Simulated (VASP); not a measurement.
## Run report: SnO₂, charges calculation (part 1 of 3)

System: SnO₂ (6 atoms in the cell).
Method: Kohn-Sham DFT of a periodic cell, revPBE with D2, spin-orbit coupling, VASP PAW PBE potentials, recommended, spin-polarised (VASP 6.6.1).

The structure derives from an entry of the Crystallography Open Database.

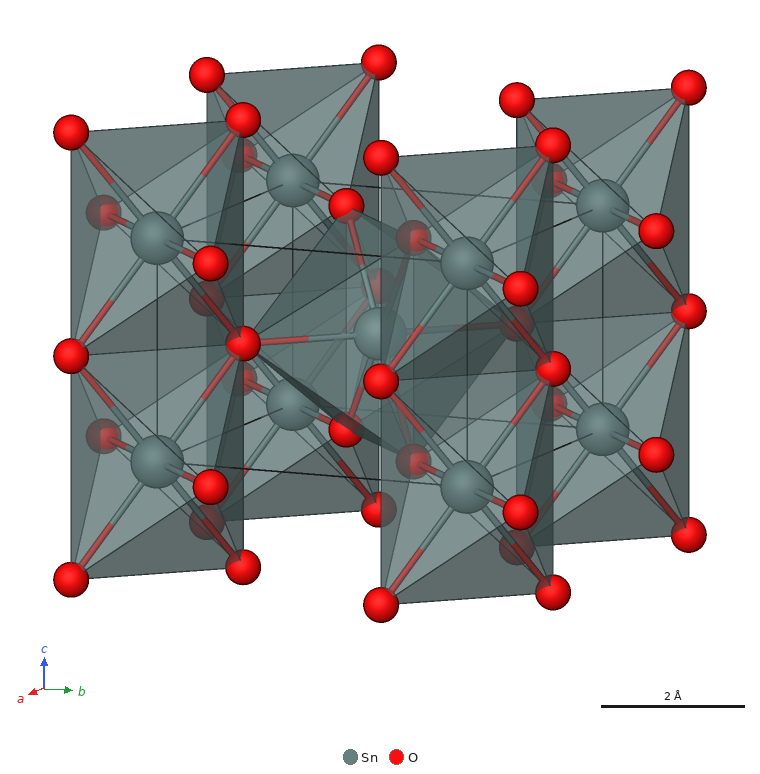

Fig. 1: The structure (polyhedral view of the cell of the calculation, seen slightly off an axis; polyhedra are completed across the faces of the cell).

INCAR:
```
SYSTEM = SnO2
PREC = Accurate
ENCUT = 520
EDIFF = 1E-6
ISMEAR = 0
SIGMA = 0.1
LREAL = .FALSE.
LASPH = .TRUE.
NELM = 100
ALGO = Normal
ISIF = 2
LWAVE = .FALSE.
LCHARG = .TRUE.
MAGMOM = -0.015 0.249 0.013 -0.018 -0.057 0.067 0 0 0 0 0 0 0 0 0 0 0 0
LORBIT = 10
LSORBIT = .TRUE.
GGA_COMPAT = .FALSE.
LORBMOM = .TRUE.
GGA = RE
IVDW = 1
LVHAR = .TRUE.
```

KPOINTS:
```
Automatic mesh
0
G
  5 5 6
  0 0 0
```

POSCAR:
```
SnO2
4.738
    1.000000000000      0.000000000000      0.000000000000
    0.000000000000      1.000000000000      0.000000000000
    0.000000000000      0.000000000000      0.672541156606
Sn O
2 4
Direct
    0.5000000000      0.5000000000      0.5000000000
    0.0000000000      0.0000000000      0.0000000000
    0.8071000000      0.1929000000      0.5000000000
    0.6929000000      0.6929000000      0.0000000000
    0.1929000000      0.8071000000      0.5000000000
    0.3071000000      0.3071000000      0.0000000000
```

Command:
```bash
cat potpaw_PBE.64/Sn_d/POTCAR potpaw_PBE.64/O/POTCAR > POTCAR
mpirun -np 1 vasp_ncl > vasp.out
```

OSZICAR:
```
N       E                     dE             d eps       ncg     rms          rms(c)
DAV:   1     0.829487988270E+03    0.82949E+03   -0.24344E+04 10738   0.268E+03
DAV:   2     0.136648509382E+03   -0.69284E+03   -0.66420E+03 10008   0.814E+02
DAV:   3    -0.271567859847E+02   -0.16381E+03   -0.16010E+03 10260   0.291E+02
DAV:   4    -0.408278513846E+02   -0.13671E+02   -0.13525E+02 11584   0.933E+01
DAV:   5    -0.412395149699E+02   -0.41166E+00   -0.41012E+00 11024   0.167E+01    0.162E+01
DAV:   6    -0.348890843046E+02    0.63504E+01   -0.23081E+01 14924   0.729E+01    0.589E+00
DAV:   7    -0.350896391826E+02   -0.20055E+00   -0.26550E+00 10488   0.104E+01    0.347E+00
DAV:   8    -0.351022670729E+02   -0.12628E-01   -0.31643E-01 13288   0.672E+00    0.123E+00
DAV:   9    -0.350900351737E+02    0.12232E-01   -0.44318E-02 14160   0.330E+00    0.386E-01
DAV:  10    -0.350894770872E+02    0.55809E-03   -0.20729E-02 15254   0.165E+00    0.155E-01
DAV:  11    -0.350900348221E+02   -0.55773E-03   -0.30974E-03 11430   0.532E-01    0.906E-02
DAV:  12    -0.350901932761E+02   -0.15845E-03   -0.46717E-04 12600   0.194E-01    0.172E-02
DAV:  13    -0.350902013232E+02   -0.80471E-05   -0.33702E-05 11074   0.571E-02    0.111E-02
DAV:  14    -0.350902024411E+02   -0.11179E-05   -0.45012E-06 11682   0.400E-02    0.637E-03
DAV:  15    -0.350902020442E+02    0.39694E-06   -0.39884E-06 10580   0.260E-02
   1 F= -.38070269E+02 E0= -.38070269E+02  d E =-.186978E-14  mag=    -0.0000     0.0000     0.0000
```

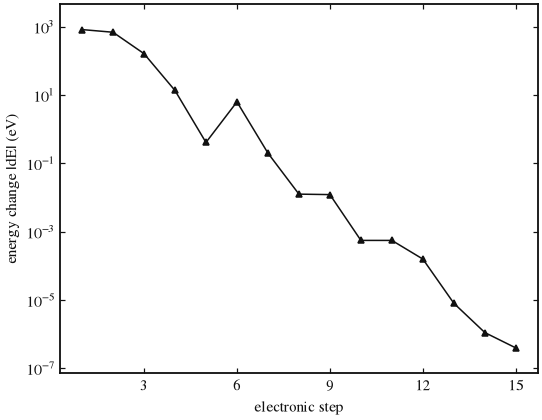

Fig. 2: Convergence of the self-consistent field: energy change |dE| against the electronic step. It takes 15 electronic steps. The density is held fixed in the first few steps, and dE rises again when its update begins.

Parts of OUTCAR:
```
SYSTEM = SnO2
   PREC = Accurate
   ENCUT = 520
   EDIFF = 1E-6
   ISMEAR = 0
   LREAL = .FALSE.
   LASPH = .TRUE.
   NELM = 100
   ISIF = 2
   LORBIT = 10
   LSORBIT = .TRUE.
   GGA = RE
   IVDW = 1
  IVDW =   1
  VDW_C6 =   38.710   0.700 Jnm^6/mol
  VDW_R0 =    1.804   1.342 A
  VDW_RADIUS =    50.000 A
  VDW_S6 =     1.250
  VDW_SR =     1.000
  VDW_D =    20.000

 ion  position               nearest neighbor table
   1  0.500  0.500  0.500-   4 2.05   6 2.05   4 2.05   6 2.05   5 2.06   3 2.06   2 3.71   2 3.71
                             2 3.71   2 3.71   2 3.71   2 3.71   2 3.71   2 3.71
   2  0.000  0.000  0.000-   3 2.05   5 2.05   3 2.05   5 2.05   4 2.06   6 2.06   1 3.71   1 3.71
                             1 3.71   1 3.71   1 3.71   1 3.71   1 3.71   1 3.71
   3  0.807  0.193  0.500-   2 2.05   2 2.05   1 2.06
   4  0.693  0.693  0.000-   1 2.05   1 2.05   2 2.06
   5  0.193  0.807  0.500-   2 2.05   2 2.05   1 2.06
   6  0.307  0.307  0.000-   1 2.05   1 2.05   2 2.06

  LATTYP: Found a simple tetragonal cell.
 ALAT       =     4.7380000000
 C/A-ratio  =     0.6725411566

  Lattice vectors:

 A1 = (   4.7380000000,   0.0000000000,   0.0000000000)
 A2 = (   0.0000000000,   4.7380000000,   0.0000000000)
 A3 = (   0.0000000000,   0.0000000000,   3.1865000000)

Analysis of symmetry for initial positions (statically):
=====================================================================
 Subroutine PRICEL returns:
 Original cell was already a primitive cell.

 Routine SETGRP: Setting up the symmetry group for a
 simple tetragonal supercell.

 Subroutine GETGRP returns: Found 16 space group operations
 (whereof  8 operations were pure point group operations)
 out of a pool of 16 trial point group operations.

The static configuration has the point symmetry D_2h.
 The point group associated with its full space group is D_4h.

Analysis of symmetry for dynamics (positions and initial velocities):
=====================================================================
 Subroutine PRICEL returns:
 Original cell was already a primitive cell.

 Routine SETGRP: Setting up the symmetry group for a
 simple tetragonal supercell.

 Subroutine GETGRP returns: Found 16 space group operations
 (whereof  8 operations were pure point group operations)
 out of a pool of 16 trial point group operations.

The dynamic configuration has the point symmetry D_2h.
 The point group associated with its full space group is D_4h.

Analysis of structural, dynamic, and magnetic symmetry:
=====================================================================
 Subroutine PRICEL returns:
 Original cell was already a primitive cell.

 Routine SETGRP: Setting up the symmetry group for a
 simple tetragonal supercell.

 Subroutine GETGRP returns: Found  2 space group operations
 (whereof  2 operations were pure point group operations)
 out of a pool of 16 trial point group operations.

The overall configuration has the point symmetry S_2 .

 Subroutine INISYM returns: Found  2 space group operations
 (whereof  2 operations are pure point group operations),
 and found     1 'primitive' translations

----------------------------------------------------------------------------------------

                                     Primitive cell

  volume of cell :      71.5326

  direct lattice vectors                    reciprocal lattice vectors
     4.738000000  0.000000000  0.000000000     0.211059519  0.000000000  0.000000000
     0.000000000  4.738000000  0.000000000     0.000000000  0.211059519  0.000000000
     0.000000000  0.000000000  3.186500000     0.000000000  0.000000000  0.313823945

  length of vectors
     4.738000000  4.738000000  3.186500000     0.211059519  0.211059519  0.313823945

  position of ions in fractional coordinates (direct lattice)
     0.500000000  0.500000000  0.500000000
     0.000000000  0.000000000  0.000000000
     0.807100000  0.192900000  0.500000000
     0.692900000  0.692900000  0.000000000
     0.192900000  0.807100000  0.500000000
     0.307100000  0.307100000  0.000000000

  ion indices of the primitive-cell ions
   primitive index   ion index
                 1           1
                 2           2
                 3           3
                 4           4
                 5           5
                 6           6

----------------------------------------------------------------------------------------

 KPOINTS: Automatic mesh

Automatic generation of k-mesh.
 Grid dimensions read from file:
 generate k-points for:    5    5    6

 Generating k-lattice:

  Cartesian coordinates                     Fractional coordinates (reciprocal lattice)
     0.042211904  0.000000000  0.000000000     0.200000000  0.000000000  0.000000000
     0.000000000  0.042211904  0.000000000     0.000000000  0.200000000  0.000000000
     0.000000000  0.000000000  0.052303991     0.000000000  0.000000000  0.166666667

  Length of vectors
     0.042211904  0.042211904  0.052303991

  Shift w.r.t. Gamma in fractional coordinates (k-lattice)
     0.000000000  0.000000000  0.000000000

 Subroutine IBZKPT returns following result:
 ===========================================

 Found     76 irreducible k-points:

 Following reciprocal coordinates:
            Coordinates               Weight
  0.000000  0.000000  0.000000      1.000000
  0.200000  0.000000  0.000000      2.000000
  0.000000  0.200000  0.000000      2.000000
  0.400000  0.000000  0.000000      2.000000
  0.000000  0.400000  0.000000      2.000000
  0.200000  0.200000  0.000000      2.000000
 -0.200000  0.200000  0.000000      2.000000
  0.400000  0.200000  0.000000      2.000000
 -0.200000  0.400000  0.000000      2.000000
 -0.400000  0.200000  0.000000      2.000000
  0.200000  0.400000  0.000000      2.000000
  0.400000  0.400000  0.000000      2.000000
 -0.400000  0.400000  0.000000      2.000000
  0.000000  0.000000  0.166667      2.000000
  0.200000  0.000000  0.166667      2.000000
  0.000000  0.200000  0.166667      2.000000
 -0.200000  0.000000  0.166667      2.000000
  0.000000 -0.200000  0.166667      2.000000
  0.400000  0.000000  0.166667      2.000000
  0.000000  0.400000  0.166667      2.000000
 -0.400000  0.000000  0.166667      2.000000
  0.000000 -0.400000  0.166667      2.000000
  0.200000  0.200000  0.166667      2.000000
 -0.200000  0.200000  0.166667      2.000000
 [... further k-points ...]
   k-points           NKPTS =     76   k-points in BZ     NKDIM =     76   number of bands    NBANDS=     62
   number of dos      NEDOS =    301   number of ions     NIONS =      6
   total plane-waves  NPLWV =  31104
   dimension x,y,z NGX =    36 NGY =   36 NGZ =   24
   dimension x,y,z NGXF=    72 NGYF=   72 NGZF=   48
   ions per type =               2   4
   NGX,Y,Z   is equivalent  to a cutoff of  12.63, 12.63, 12.52 a.u.
   NGXF,Y,Z  is equivalent  to a cutoff of  25.26, 25.26, 25.04 a.u.
 SYSTEM =  SnO2
   PREC   = accura    normal or accurate (medium, high low for compatibility)
   ISTART =      0    job   : 0-new  1-cont  2-samecut
   ICHARG =      2    charge: 1-file 2-atom 10-const
   ISPIN  =      1    spin polarized calculation?
   LNONCOLLINEAR =      T non collinear calculations
   LSORBIT =      T    spin-orbit coupling
   LASPH  =      T    aspherical Exc in radial PAW
   ENCUT  =  520.0 eV  38.22 Ry    6.18 a.u.   8.81  8.81  5.92*2*pi/ulx,y,z
   NELM   =    100;   NELMIN=  2; NELMDL= -5     # of ELM steps
   EDIFF  = 0.1E-05   stopping-criterion for ELM
   LREAL  =      F    real-space projection
   EDIFFG = 0.1E-04   stopping-criterion for IOM
   NSW    =      0    number of steps for IOM
   IBRION =     -1    ionic relax: 0-MD 1-quasi-New 2-CG
   NFREE  =      0    steps in history (QN), initial steepest desc. (CG)
   ISIF   =      2    stress and relaxation
   ISYM   =      2    0-nonsym 1-usesym 2-fastsym
   POTIM  = 0.5000    time-step for ionic-motion
   TEBEG  =    0.0;   TEEND  =   0.0 temperature during run
   PSTRESS=    0.0 pullay stress
   NELECT =      52.0000    total number of electrons
   NUPDOWN=      -1.0000    fix difference up-down
   EMIN   =  10.00;   EMAX   =-10.00  energy-range for DOS
   EFERMI =   0.00;   METHOD = LEGACY
   ISMEAR =     0;   SIGMA  =   0.10  broadening in eV -4-tet -1-fermi 0-gaus
   EFERMI_NEDOS =   21; number of points for ismear=-14 and -15
   IALGO  =     38    algorithm
   IMIX   =      4    mixing-type and parameters
     AMIX     =   0.40;   BMIX     =  1.00
     AMIX_MAG =   1.60;   BMIX_MAG =  1.00
  volume/ion in A,a.u.               =      11.92        80.45
  Fermi-wavevector in a.u.,A,eV,Ry     =   1.472000  2.781677 29.480903  2.166785
  Thomas-Fermi vector in A             =   2.587068
   LORBIT       =     10    0 simple, 1 ext, 2 COOP (PROOUT), +10 PAW based schemes
   GGA     = RE    functional components
   LHFCALC =     F    Hartree Fock is set to
   AEXX    =    0.0000 exact exchange contribution
   IVDW    =     1    specifies the selected vdW correction
   LEPSILON=     F    determine dielectric tensor
   LRPA    =     F    only Hartree local field effects (RPA)
 Gauss-broadening in eV      SIGMA  =   0.10
  energy-cutoff  :      520.00
  volume of cell :       71.53
 maximum number of plane-waves:      3896
   NGX = 17   NGY = 17   NGZ = 11

 number of electron      51.9999993 magnetization       0.0000077     -0.0000459     -0.0000191

 number of electron      51.9999993 magnetization      -0.0000005      0.0000030      0.0000013

 Free energy of the ion-electron system (eV)
  ---------------------------------------------------
  ext. energy  EPLUGINS =         0.00000000
  ---------------------------------------------------
  free energy    TOTEN  =       -35.09020204 eV

  energy without entropy =      -35.09020204  energy(sigma->0) =      -35.09020204

 E-fermi :   6.7558     XC(G=0): -11.0754     alpha+bet :-14.2925

 val. band max:        6.2456627816   @ k =   0.0000   0.0000   0.0000
 cond. band min:       7.5857142866   @ k =   0.0000   0.0000   0.0000
 fundamental gap:      1.3400515049
 Fermi energy:         6.7558319630
```
